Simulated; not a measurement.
In doubt: one-shot GW on d or f shells is unsure, so the values of those runs are not to be relied on.

Cs2InAgBr6 (Fm-3m), computed twice by G0W0.

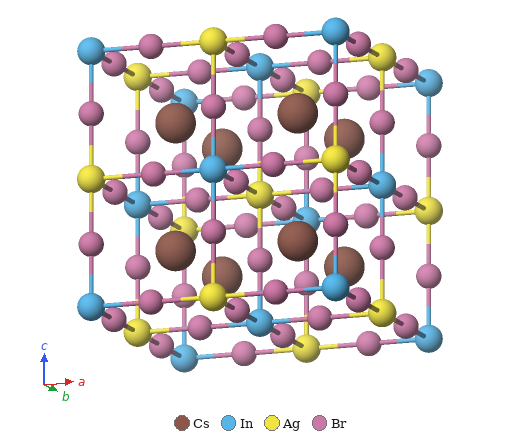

The structure (caesium brown, indium blue, silver yellow, bromine pink). Some periodic images of atoms are drawn too.

Symmetry: Fm-3m, No. 225, cubic system. Conventional cell: a = 11.000 Å, b = 11.000 Å, c = 11.000 Å, α = 90.00°, β = 90.00°, γ = 90.00°. Nearest to Cs lie 12 Br at 3.89 Å. Nearest to In lie 6 Br at 2.69 Å. Nearest to Ag lie 6 Br at 2.81 Å. Nearest to Br lie 1 In at 2.69 Å and 1 Ag at 2.81 Å and 4 Cs at 3.89 Å. Farther neighbours and most contacts between anions are not listed.

```cif
data_structure
_symmetry_space_group_name_H-M 'P 1'
_symmetry_Int_Tables_number 1
_cell_length_a 7.7782
_cell_length_b 7.7782
_cell_length_c 7.7782
_cell_angle_alpha 60.000
_cell_angle_beta 60.000
_cell_angle_gamma 60.000
_cell_volume 332.75
loop_
_atom_site_label
_atom_site_type_symbol
_atom_site_fract_x
_atom_site_fract_y
_atom_site_fract_z
_atom_site_occupancy
Cs1 Cs 0.75000 0.75000 0.75000 1
Cs2 Cs 0.25000 0.25000 0.25000 1
In3 In 0.00000 0.00000 0.00000 1
Ag4 Ag 0.50000 0.50000 0.50000 1
Br5 Br 0.75524 0.24476 0.24476 1
Br6 Br 0.24476 0.24476 0.75524 1
Br7 Br 0.24476 0.75524 0.75524 1
Br8 Br 0.24476 0.75524 0.24476 1
Br9 Br 0.75524 0.24476 0.75524 1
Br10 Br 0.75524 0.75524 0.24476 1
```

Geometry: measured lattice cell, ions relaxed with r2SCAN; the structure entry is the Materials Project's. The runs that relaxed it are not among those shown. Spin-orbit coupling is left out unless a run names it. PAW set soft_2, made with PBE.

The first (start r2SCAN, 2×2×2 mesh, 461 empty bands, screening to 72 eV; 1 × NVIDIA H100 80GB HBM3 (shared by 6 runs) with 3 threads of AMD EPYC 7R13 (Zen 3), shared host) gave, on its mesh: starting gap 0.71 eV, G0W0 gap 1.54 eV, RPA ε∞ (mean) 4.75, 16 s.

**Question.** The second changes files from default PAW to hard PAW. What does it give?

It gave: starting gap 0.71 eV, G0W0 gap 1.55 eV, RPA ε∞ (mean) 4.74, 26 s. The G0W0 gap moves by +0.01 eV, +0.004 eV from the start and +0.01 eV from the correction. Σc changes by +0.004 eV at the valence top and +0.002 eV at the conduction bottom, and Σx − Vxc between them by +0.01 eV.

Limits: not at the basis limit; d shell near the gap, gap tends to lie low; no spin-orbit coupling; coarse k mesh.

[Paths, hosts, dates, memory and timing lines, banners, echoed tables and standing remarks are left out of the program output.]

[Logs are printed without paths, hosts, clocks, repeated set-up lines and the standing remarks that a program may print on its own settings, such as how far it seeks lower states.]

[Runs of the session that timed out or met a known fault of the program may be left out.]

[Cells called generated may have been cut or substituted from an entry of the Crystallography Open Database or the Materials Project.]

[Hosts, paths, dates, database ids (printed as entryN), source tags and the programs' standing remarks are cut or masked in the printed files.]
